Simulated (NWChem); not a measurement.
# CsF (SMILES [F][Cs]): B3LYP/def2-SVP (core potential)

Wanted: a geometry optimisation of CsF. 

The results are computed with NWChem 7.3.0.

6 further runs of the same task are left out: 6 set aside as unsound or not needed.

## 1. The system as given

CsF: 2 atoms, total charge 0, spin state singlet. As SMILES, `[F][Cs]`. The bond length is the measured one. The run starts from this shape.

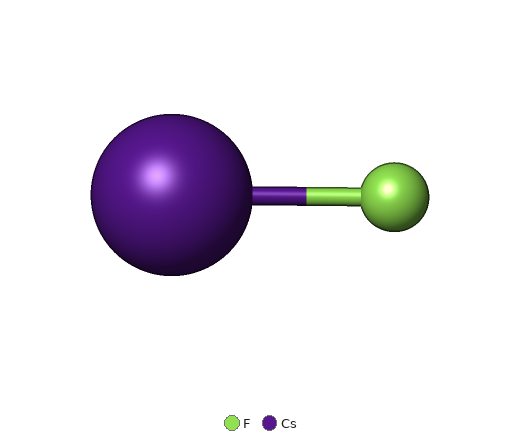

The structure, seen from a chosen angle (fluorine green, caesium purple).

## 2. A geometry optimisation at B3LYP/def2-SVP (core potential)

Contents of nw.nw:

```
start nw
memory stack 880 mb heap 220 mb global 1100 mb

geometry units atomic
   F    0.00000000   0.00000000   0.00000000
   Cs   0.00000000   0.00000000   4.43207106
end

basis spherical bse
   * library def2-SVP
end

ecp bse
   Cs library def2-SVP
end

dft
   xc b3lyp
   grid fine
   convergence energy 1e-10
   maxiter 100
   mulliken
   noprint "final vectors analysis"
end

driver
   tight
   maxiter 40
end

task dft optimize
```

Run with:

```sh
nwchem nw.nw > nw.out
```

**Question.** What will come out? Wanted: total energy at the end; dipole moment; bond length.

Computed results:

At B3LYP/def2-SVP (core potential):

| quantity | value |
| --- | --- |
| total energy at the end | -119.96254 Eh |
| dipole moment | 7.66 D |
| bond length | 2.407 Å |

At the final geometry: Bond lengths: F1–Cs2 2.407 Å. The optimisation took 6 steps and changed the energy by -0.017 eV. Experiment gives 2.345 Å for the bond length (Huber and Herzberg, Constants of Diatomic Molecules), so the computed value is 0.062 Å (2.6 %) too high.

**Sources of the measured values.**

From Huber and Herzberg, Constants of Diatomic Molecules, for the gas: bond length 2.34535 Å.

Cost: the NWChem run behind this (2 atoms in its input) took 11 s of wall time on one thread of Intel Xeon Platinum 8259CL (Skylake/Cascade Lake). The host was shared, so the time is rough.
